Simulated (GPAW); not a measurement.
**Co (slab): density, localisation and related maps**

```
Co
1.0
     2.48736    0.00000    0.00000
    -1.24368    2.15412    0.00000
     0.00000    0.00000   23.12658
Co
5
Direct
  0.66667 0.33333 0.32430
  0.33333 0.66667 0.40869
  0.66667 0.33333 0.50000
  0.33333 0.66667 0.58438
  0.66667 0.33333 0.67570
```

Not relaxed (largest force 1.1 eV/Å); spin-polarised.

The calculation used Kohn-Sham DFT of a periodic cell, PBE, GPAW PAW data sets (gpaw-data 1.2.1) in GPAW 26.7.0.

Core electrons are frozen (PAW), and the valence fields are smoothed inside the atomic spheres.

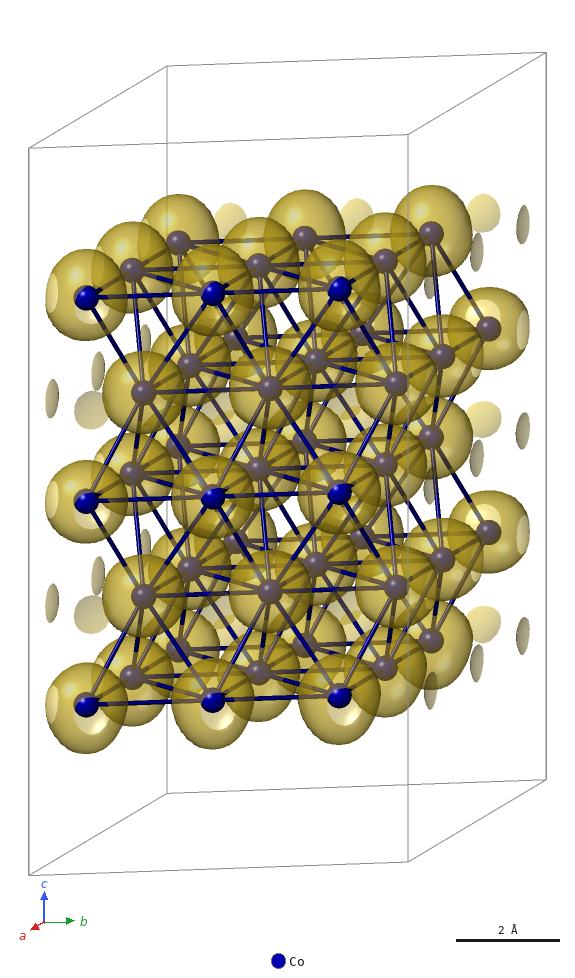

Figure 1. Isosurface of the spin density (up minus down) at +0.1 e/Å³ (yellow), seen slightly off an axis. Sticks mark near contacts.

### Where is the spin, and how is it ordered?

The spin density sits on Co: +1.7 μB (×5) in one cell of 5 atoms: parallel moments (a ferromagnetic arrangement) in this solution. The cell of the calculation (5 atoms) carries 8.4 μB of net spin moment.

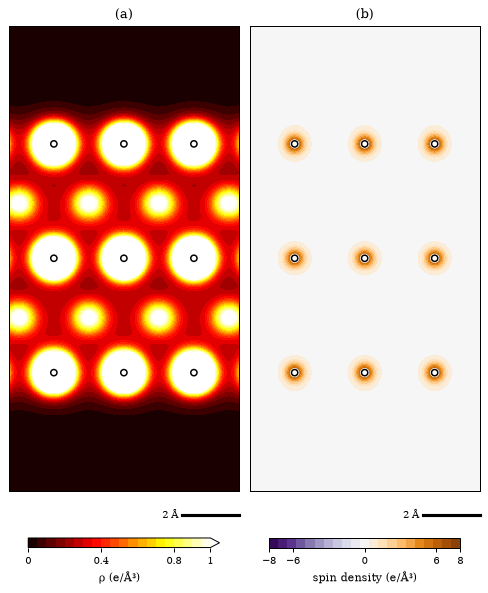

Figure 2. (a) valence electron density; (b) magnetisation density (up minus down) on the (010) plane of the calculation cell, a cut from vacuum to vacuum. Circles mark the nuclei in the plane (Co).

### What does the map show?

- Atoms in the plane: Co.
- Atoms just off the plane (Co, 0.7 Å away) can leave unmarked features too.
- Co–Co (2.49 Å): ρ at the midpoint is about 0.34 e/Å³.
- The density dies away to nearly zero in the vacuum.

Cost: a run of the PBE single point behind this (5 atoms in its input) needed 5 min of wall time on one thread of Intel Xeon 6975P-C (Granite Rapids). The host was shared with other jobs, which can slow a run.
